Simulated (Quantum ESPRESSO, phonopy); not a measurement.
## K: free energy at 0 K against volume, fitted and tested on a withheld row

The database entry behind the starting cell lists a temperature near 5 K, so it need not match the best structure at ambient conditions.

System: K, 1 K in the cell, space group Im-3m. From the study “K (Im-3m): phonons against volume”.

Method: DFT LDA, scalar-relativistic, plane waves, GBRV ultrasoft pseudopotentials (Quantum ESPRESSO 7.5). Settings shared by all rows: cutoff 40 Ry. The q-mesh is coarse, and the expansion can converge slowly with it. The fitted bulk modulus rises from 4.86 to 5.81 GPa between 100 and 200 K while the crystal expands, which a sound fit does not give, so modulus and expansion are not to be trusted. The printed pressures lie 0.65 GPa below −dE/dV of the same runs on average, in a series that spans 0.42 GPa: energy and stress disagree, as they do when the basis is incomplete, so the pressures are not converged, and volume, bulk modulus and expansion from the fit are rough.

Computed values, one withheld:

| volume (Å³/atom) | free energy at 0 K (meV/atom) |
| --- | --- |
| 59.971 | 4.81 |
| 61.195 | ? |
| 62.419 | 0.77 |
| 63.642 | -0.08 |
| 64.866 | -0.38 |
| 66.396 | 0.49 |

Fit the rows given and predict the free energy at 0 K at volume = 61.195 Å³/atom.

**Law.** Energy against volume follows the Birch–Murnaghan form, which is a polynomial in the Eulerian strain: second order (which fixes B′ at 4), a parabola in t = (V/63.642)^(−2/3) − 1. In symbols, E = c0 + c1 t + c2 t², with free energy at 0 K in meV/atom.

**Fit.** Least squares on 5 rows gives c0 = -0.12016, c1 = 37.9887 and c2 = 2089.63.

| volume (Å³/atom) | t | computed | fit | computed − fit |
| --- | --- | --- | --- | --- |
| 59.971 | 0.040403 | 4.81 | 4.826 | -0.016 |
| 62.419 | 0.01302 | 0.77 | 0.729 | 0.041 |
| 63.642 | 0 | -0.08 | -0.120 | 0.040 |
| 64.866 | -0.01262 | -0.38 | -0.267 | -0.113 |
| 66.396 | -0.027847 | 0.49 | 0.442 | 0.048 |

The slope vanishes at t = -0.00909, so the minimum lies at V = 63.642 × (1 + t)^(−3/2) = 64.52 Å³/atom. There B = V d²E/dV² = (4/9)(1 + t)² (d²E/dt²) / V = 4.53 GPa.

**Prediction.** At volume = 61.195 Å³/atom, t = 0.026483, so the law predicts 2.352 meV/atom. The computed value is 2.11 meV/atom, 0.242 below the prediction. The row lies between fitted rows, so this is an interpolation. The miss is 4 times the rms residual of the fit, 0.061.

So the prediction fails: the law follows the fitted rows but not this one.

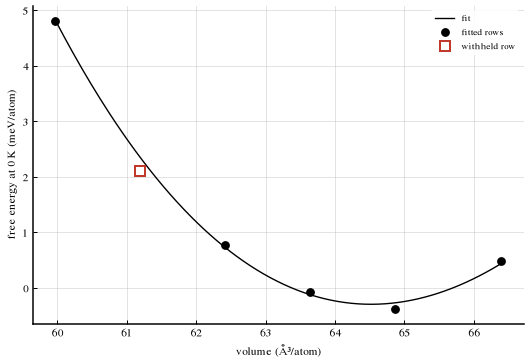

The rows, the fitted law and the withheld row.

Wall times in the study that this comes from, which may hold more runs than are used here (Quantum ESPRESSO's pw.x, LDA, K, cutoff 40 Ry), all on 4 MPI ranks of Arm Neoverse V2, shared host:

| run | atoms | k-mesh | supercell | runs | wall time |
| --- | --- | --- | --- | --- | --- |
| SCF | 1 | 6×6×6 | – | 1 | 2.5 s |
| cell relaxation | 1 | 10×10×10 | – | 1 | 41 s |
| SCF | 1 | 10×10×10 | – | 6 | 7.2 to 8.7 s each |
| SCF | 8 in the unit cell | 5×5×5 | 2×2×2 | 6 | 3.9 to 5.2 min each |

[Hosts, paths, dates, database ids (printed as entryN), source tags and the programs' standing remarks are cut or masked in the printed files.]

[A step with changed settings may run another functional than the one named; its input shows which.]
